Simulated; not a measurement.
Single-point calculation of Zr2S2 (charge +1)

The run: single-point calculation of Zr2S2, charge +1, multiplicity 2. Method and program: UKS PBEsol-d3bjatm/def2-TZVP.

Some settings of this run were made unusual or wrong on purpose. The geometry was changed on purpose from one at this level: B3LYP-D4/def2-SVP.

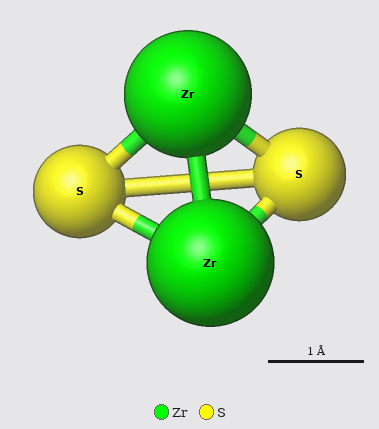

The structure as given in the input (ball-and-stick view, seen on its broad side). Sticks mark near contacts.

**The input**
```yaml
crystal:
  periodic: [false, false, false]
  atoms:
    - {symbol: Zr, position_ang: [0.924799, -0.245769, -0.070601]}
    - {symbol: Zr, position_ang: [-0.609633, 0.550302, 0.400863]}
    - {symbol: S, position_ang: [-0.262826, -0.811938, 0.725800]}
    - {symbol: S, position_ang: [-0.008536, 0.507405, -1.165262]}
basis:
  gaussian: {orbitals: def2-TZVP}
total_charge: 1
magnetization: {spin_polarized: true, initial_magnetization: 1}
hamiltonian: {xc: {name: PBEsol}, dispersion: d3bjatm, pseudopotentials: {relativity: scalar}}
output: {forces: true}
```

Hardware: 4 threads of Arm Neoverse V2, 95 GiB of memory available, shared host.

Run as:
```bash
dft run in.yaml --threads 4 --pin off --events-out ev --progress --plain --max-ram 3916MiB
```

**Output**
```
Functional definition: PBEsol
  name "PBEsol"
  cite "Perdew et al., Phys. Rev. Lett. 100, 136406 (2008) doi:10.1103/PhysRevLett.100.136406"
  cite "Perdew, Burke & Ernzerhof, Phys. Rev. Lett. 77, 3865 (1996) doi:10.1103/PhysRevLett.77.3865"
  parent pbesol
  exchange = pbesol_x
  correlation = pbesol_c
1164 factors; their error is unknown
mean field evaluation 1: about -24118.0433 eV, gradient 1.2e2 eV
mean field evaluation 2: about -23800.7106 eV, gradient 2.7e2 eV
mean field evaluation 4: about -24152.1664 eV, gradient 7.1e1 eV
mean field evaluation 8: about -24173.3550 eV, gradient 1.9e0 eV
mean field evaluation 16: about -24173.3624 eV, gradient 2.1e-3 eV
mean field evaluation 32: about -24173.0017 eV, gradient 4.8e0 eV
mean field -24173.36241015 eV, -888.3546832796 hartree, gradient 1.3e-5 eV, S^2 0.752816; 5 other end points of the search recorded, 0 dependent functions left out
the calculation of the forces begins
reference -24173.36246098 eV, -888.3546851473 hartree; 28, 27 occupied and 126, 127 virtual orbitals, 1164 factors
Total energy: -24173.46830478 eV, -888.3585748352 hartree
Relativity: scalar
Atom 0 at     0.924799    -0.245769    -0.070601 Å, force    88.990473   -10.126382    -7.692542 eV/Å
Atom 1 at    -0.609633     0.550302     0.400863 Å, force   -53.145286    88.124779    19.446915 eV/Å
Atom 2 at    -0.262826    -0.811938     0.725800 Å, force   -23.863213   -96.745943    47.486626 eV/Å
Atom 3 at    -0.008536     0.507405    -1.165262 Å, force   -11.981975    18.747545   -59.240999 eV/Å
Dipole moment:     0.129702    -0.049825    -0.056547 e Å
```

**Outcome**

```json
{"quantity": "outcome", "value": "converged"}
{"quantity": "total energy", "value": "−24173.4683 eV"}
{"quantity": "mean-field energy", "value": "−24173.3625 eV"}
{"quantity": "dispersion energy", "value": "−0.1058 eV"}
{"quantity": "⟨S²⟩", "value": "0.753"}
{"quantity": "SCF solution under orbital rotations", "value": "stable"}
{"quantity": "largest force (length of the vector)", "value": "110.382 eV/Å"}
{"quantity": "wall time", "value": "8 s (CPU time 29 s)"}
{"quantity": "peak memory", "value": "0.37 GiB"}
```

A setting was made wrong on purpose: squeeze. The program still converged; that alone doesn't make its numbers results for the intended system.
